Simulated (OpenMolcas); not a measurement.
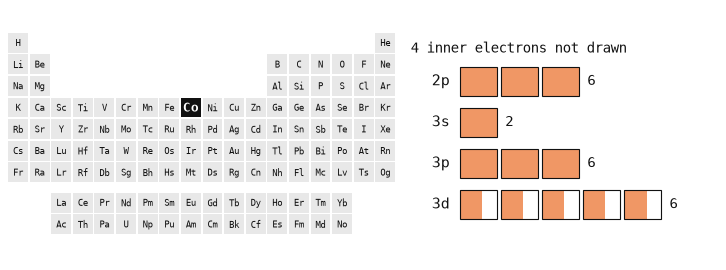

Fig. 1: Left, the place of cobalt in the periodic table; right, the outer shells of the leading configuration of the lowest level: a box for each of the 2l + 1 orbitals, shaded by the share of the shell that is filled, with the electron count at the right.

**Multiconfigurational calculation, with input and output: Co³⁺**

System: Co³⁺, among 5 point charges of −2.5 e at 2.1 Å, square pyramid (C4v), axial distortion 0.95, whose field is part of the energies.
Method: state-averaged SS-CASPT2, IPEA shift 0.25, imaginary shift 0.1 hartree, closed shells 3s 3p correlated, active space 6 electrons in the shell 3d, basis ANO-RCC-VDZP, DKH2 scalar Hamiltonian, spin-orbit coupling by RASSI with atomic mean-field integrals (OpenMolcas).

## Input file
```
&GATEWAY
Coord
1

Co 0.0 0.0 0.0
Basis=ANO-RCC-VDZP
Group=NoSym
NoMove
AngMom=0.0 0.0 0.0
AMFI
XField
5 Angstrom 0
2.100000 0.000000 0.000000 -2.500000
0.000000 2.100000 0.000000 -2.500000
-2.100000 0.000000 0.000000 -2.500000
0.000000 -2.100000 0.000000 -2.500000
0.000000 0.000000 1.995000 -2.500000
&SEWARD
&RASSCF
FileOrb=start.orb
Symmetry=1
Spin=5
nActEl=6 0 0
Inactive=9
Ras2=5
CIRoot=5 5 1
SDav=5
CIMx=300
Iter=120 100
PrWF=0.3
OrbListing=Nothing
MaxOrb=0
>>> COPY $Project.JobIph JOB001
&RASSCF
FileOrb=start.orb
Symmetry=1
Spin=3
nActEl=6 0 0
Inactive=9
Ras2=5
CIRoot=45 45 1
SDav=45
CIMx=300
Iter=120 100
PrWF=0.3
OrbListing=Nothing
MaxOrb=0
>>> COPY $Project.JobIph JOB002
&RASSCF
FileOrb=start.orb
Symmetry=1
Spin=1
nActEl=6 0 0
Inactive=9
Ras2=5
CIRoot=50 50 1
SDav=50
CIMx=300
Iter=120 100
PrWF=0.3
OrbListing=Nothing
MaxOrb=0
>>> COPY $Project.JobIph JOB003
&RASSI
NrOfJobIphs=3 5 45 50
1 2 3 4 5
1 2 3 4 5 6 7 8 9 10 11 12 13 14 15 16 17 18 19 20 21 22 23 24 25 26 27
28 29 30 31 32 33 34 35 36 37 38 39 40 41 42 43 44 45
1 2 3 4 5 6 7 8 9 10 11 12 13 14 15 16 17 18 19 20 21 22 23 24 25 26 27
28 29 30 31 32 33 34 35 36 37 38 39 40 41 42 43 44 45 46 47 48 49 50
IphNames
JOB001
JOB002
JOB003
EJob
SpinOrbit
DIPRint=1.0
SOCoupling=1000.0
Subsets=2
Property=9
'ANGMOM' 1 'ANGMOM' 2 'ANGMOM' 3 'MLTPL  1' 1 'MLTPL  1' 2 'MLTPL  1' 3
'AMFI' 1 'AMFI' 2 'AMFI' 3
SOProperty=3
'ANGMOM' 1 'ANGMOM' 2 'ANGMOM' 3
>>> COPY JOB001 $Project.JobIph
&CASPT2
Multistate=5 1 2 3 4 5
NoMult
Frozen=5
IPEA=0.25
Imaginary=0.1
MaxIter=60
WThr=0.0 0.3 0.05
PrWF=0.5
NoMix
>>> COPY JOB002 $Project.JobIph
&CASPT2
Multistate=45 1 2 3 4 5 6 7 8 9 10 11 12 13 14 15 16 17 18 19 20 21 22
23 24 25 26 27 28 29 30 31 32 33 34 35 36 37 38 39 40 41 42 43 44 45
NoMult
Frozen=5
IPEA=0.25
Imaginary=0.1
MaxIter=60
WThr=0.0 0.3 0.05
PrWF=0.5
NoMix
>>> COPY JOB003 $Project.JobIph
&CASPT2
Multistate=50 1 2 3 4 5 6 7 8 9 10 11 12 13 14 15 16 17 18 19 20 21 22
23 24 25 26 27 28 29 30 31 32 33 34 35 36 37 38 39 40 41 42 43 44 45 46
47 48 49 50
NoMult
Frozen=5
IPEA=0.25
Imaginary=0.1
MaxIter=60
WThr=0.0 0.3 0.05
PrWF=0.5
NoMix
```

The file start.orb holds starting orbitals from an earlier step. A driver script formed the levels outside the program, from RASSI's spin-orbit matrix and the CASPT2 energies (for multi-state variants, the effective Hamiltonian), averaged over the components of each term or state. The log and the time are those of the CASPT2 step.

Command:
```bash
OMP_NUM_THREADS=1 MOLCAS_MEM=1689 MOLCAS_PROJECT=a pymolcas a.inp > a.log  # once for each step of the input, in one work folder
```

## Output (extracts)
```
--- CASPT2 ---
Orbital specifications:
      -----------------------

      Symmetry species                           1
                                                 a
      Frozen orbitals                            5
      Inactive orbitals                          4
      Active orbitals                            5
      Secondary orbitals                        20
      Deleted orbitals                           0
      Number of basis functions                 34
Type of calculation                        SS-CASPT2
      Fock operator                              state-specific
      IPEA shift                                 0.25
      Real shift                                 0.00
      Imaginary shift                            0.10
      The input orbitals will be transformed to quasi-canonical
Reference energy:       -1399.4374620036
      E2 (Non-variational):      -0.3173792390
      Shift correction:          -0.0001055086
      E2 (Variational):          -0.3174847476
      Total energy:           -1399.7549467512
      Residual norm:              0.0000003139
      Reference weight:           0.95305
      Contributions to the CASPT2 correlation energy
      Active & Virtual Only:         -0.0995431164
      One Inactive Excited:          -0.1513397221
      Two Inactive Excited:          -0.0664964005
Reference energy:       -1399.4328235955
      E2 (Non-variational):      -0.3144259556
      Shift correction:          -0.0001074768
      E2 (Variational):          -0.3145334324
      Total energy:           -1399.7473570279
      Residual norm:              0.0000002743
      Reference weight:           0.95365
      Contributions to the CASPT2 correlation energy
      Active & Virtual Only:         -0.0972948535
      One Inactive Excited:          -0.1507104116
      Two Inactive Excited:          -0.0664206906
::    CASPT2 Root  1     Total energy:  -1399.75494675
::    CASPT2 Root  2     Total energy:  -1399.74735703
::    CASPT2 Root  3     Total energy:  -1399.74735703
::    CASPT2 Root  4     Total energy:  -1399.72631365
::    CASPT2 Root  5     Total energy:  -1399.70727759
--- CASPT2 ---
Orbital specifications:
      -----------------------

      Symmetry species                           1
                                                 a
      Frozen orbitals                            5
      Inactive orbitals                          4
      Active orbitals                            5
      Secondary orbitals                        20
      Deleted orbitals                           0
      Number of basis functions                 34
Type of calculation                        SS-CASPT2
      Fock operator                              state-specific
      IPEA shift                                 0.25
      Real shift                                 0.00
      Imaginary shift                            0.10
      The input orbitals will be transformed to quasi-canonical
Reference energy:       -1399.3202997219
      E2 (Non-variational):      -0.3199436521
      Shift correction:          -0.0001537691
      E2 (Variational):          -0.3200974211
      Total energy:           -1399.6403971430
      Residual norm:              0.0000005866
      Reference weight:           0.95266
      Contributions to the CASPT2 correlation energy
      Active & Virtual Only:         -0.0981290473
      One Inactive Excited:          -0.1580492317
      Two Inactive Excited:          -0.0637653731
Reference energy:       -1399.3202997219
      E2 (Non-variational):      -0.3199436502
      Shift correction:          -0.0001537693
      E2 (Variational):          -0.3200974195
      Total energy:           -1399.6403971413
      Residual norm:              0.0000005866
      Reference weight:           0.95266
      Contributions to the CASPT2 correlation energy
      Active & Virtual Only:         -0.0981290466
      One Inactive Excited:          -0.1580492309
      Two Inactive Excited:          -0.0637653726
::    CASPT2 Root  1     Total energy:  -1399.64039714
::    CASPT2 Root  2     Total energy:  -1399.64039714
::    CASPT2 Root  3     Total energy:  -1399.64133293
::    CASPT2 Root  4     Total energy:  -1399.63795170
::    CASPT2 Root  5     Total energy:  -1399.63732582
::    CASPT2 Root  6     Total energy:  -1399.63732582
::    CASPT2 Root  7     Total energy:  -1399.63567466
::    CASPT2 Root  8     Total energy:  -1399.62756040
::    CASPT2 Root  9     Total energy:  -1399.63012294
::    CASPT2 Root 10     Total energy:  -1399.63012294
::    CASPT2 Root 11     Total energy:  -1399.63198421
::    CASPT2 Root 12     Total energy:  -1399.63348349
::    CASPT2 Root 13     Total energy:  -1399.63348349
::    CASPT2 Root 14     Total energy:  -1399.63055923
::    CASPT2 Root 15     Total energy:  -1399.63022858
::    CASPT2 Root 16     Total energy:  -1399.62486925
::    CASPT2 Root 17     Total energy:  -1399.62039372
::    CASPT2 Root 18     Total energy:  -1399.62039372
::    CASPT2 Root 19     Total energy:  -1399.61538212
::    CASPT2 Root 20     Total energy:  -1399.61538212
::    CASPT2 Root 21     Total energy:  -1399.61248587
::    CASPT2 Root 22     Total energy:  -1399.60893716
::    CASPT2 Root 23     Total energy:  -1399.60345639
::    CASPT2 Root 24     Total energy:  -1399.60501624
::    CASPT2 Root 25     Total energy:  -1399.60501625
::    CASPT2 Root 26     Total energy:  -1399.59158508
::    CASPT2 Root 27     Total energy:  -1399.59158508
::    CASPT2 Root 28     Total energy:  -1399.59273200
::    CASPT2 Root 29     Total energy:  -1399.58896669
::    CASPT2 Root 30     Total energy:  -1399.58967295
--- CASPT2 ---
Orbital specifications:
      -----------------------

      Symmetry species                           1
                                                 a
      Frozen orbitals                            5
      Inactive orbitals                          4
      Active orbitals                            5
      Secondary orbitals                        20
      Deleted orbitals                           0
      Number of basis functions                 34
Type of calculation                        SS-CASPT2
      Fock operator                              state-specific
      IPEA shift                                 0.25
      Real shift                                 0.00
      Imaginary shift                            0.10
      The input orbitals will be transformed to quasi-canonical
Reference energy:       -1399.2657209225
      E2 (Non-variational):      -0.3250748980
      Shift correction:          -0.0001127311
      E2 (Variational):          -0.3251876290
      Total energy:           -1399.5909085515
      Residual norm:              0.0000006791
      Reference weight:           0.95146
      Contributions to the CASPT2 correlation energy
      Active & Virtual Only:         -0.1003680081
      One Inactive Excited:          -0.1647689277
      Two Inactive Excited:          -0.0599379622
Reference energy:       -1399.2651516876
      E2 (Non-variational):      -0.3253086447
      Shift correction:          -0.0001111453
      E2 (Variational):          -0.3254197900
      Total energy:           -1399.5905714776
      Residual norm:              0.0000005894
      Reference weight:           0.95133
      Contributions to the CASPT2 correlation energy
      Active & Virtual Only:         -0.1000832461
      One Inactive Excited:          -0.1664245260
      Two Inactive Excited:          -0.0588008727
::    CASPT2 Root  1     Total energy:  -1399.59090855
::    CASPT2 Root  2     Total energy:  -1399.59057148
::    CASPT2 Root  3     Total energy:  -1399.58630248
::    CASPT2 Root  4     Total energy:  -1399.58630248
::    CASPT2 Root  5     Total energy:  -1399.57877243
::    CASPT2 Root  6     Total energy:  -1399.57227407
::    CASPT2 Root  7     Total energy:  -1399.57771118
::    CASPT2 Root  8     Total energy:  -1399.57771118
::    CASPT2 Root  9     Total energy:  -1399.58188930
::    CASPT2 Root 10     Total energy:  -1399.57520152
::    CASPT2 Root 11     Total energy:  -1399.57774890
::    CASPT2 Root 12     Total energy:  -1399.57774890
::    CASPT2 Root 13     Total energy:  -1399.57862122
::    CASPT2 Root 14     Total energy:  -1399.56872587
::    CASPT2 Root 15     Total energy:  -1399.56444214
::    CASPT2 Root 16     Total energy:  -1399.56207026
::    CASPT2 Root 17     Total energy:  -1399.56207026
::    CASPT2 Root 18     Total energy:  -1399.56318088
::    CASPT2 Root 19     Total energy:  -1399.55220886
::    CASPT2 Root 20     Total energy:  -1399.55658968
::    CASPT2 Root 21     Total energy:  -1399.55658968
::    CASPT2 Root 22     Total energy:  -1399.55474951
::    CASPT2 Root 23     Total energy:  -1399.56596604
::    CASPT2 Root 24     Total energy:  -1399.55367414
::    CASPT2 Root 25     Total energy:  -1399.54742794
::    CASPT2 Root 26     Total energy:  -1399.54044836
::    CASPT2 Root 27     Total energy:  -1399.54044836
::    CASPT2 Root 28     Total energy:  -1399.52517735
::    CASPT2 Root 29     Total energy:  -1399.52517735
::    CASPT2 Root 30     Total energy:  -1399.51962071
```

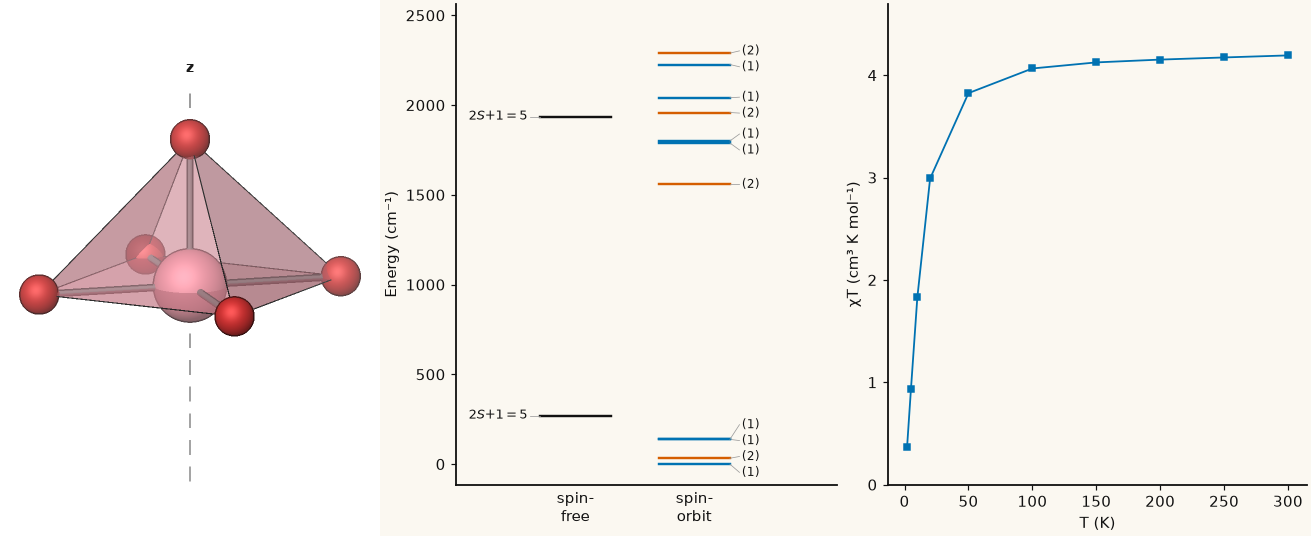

Fig. 2: Co³⁺ (3d⁶) among 5 point charges of −2.5 e at 2.1 Å, arranged as: square pyramid (C4v), axial distortion 0.95, with its levels and susceptibility. Labels give the representation in O, Td, D4 or D3 as the site allows (double group for half-integer spin) where it could be assigned and, in brackets, the degeneracy; spin-free states, where drawn, share the zero of the spin-orbit levels. Powder susceptibility by Van Vleck's formula. The ground level is non-degenerate, 100 % from states of spin multiplicity 5. The next level lies at 33 cm⁻¹. χT is 0.373 cm³ K mol⁻¹ at 2 K and 4.19 at 300 K, an effective moment of 5.79 μB.

## Key numbers

- outcome: converged
- energy of the lowest spin-free term: −1399.75495 hartree
- energy of the lowest spin-orbit level: −1399.75618 hartree
- CASPT2 correlation energy: −0.3175 hartree
- largest spread among components of a term: 0.0 cm⁻¹
- lowest reference weight: 0.943
- hardware: 1 CPU thread, shared host
- wall time: 7.8 s

## Notes

Limits: point charges lack covalency, field too small at true ligand charges; small active space favours high spin, ground spin may be wrong.
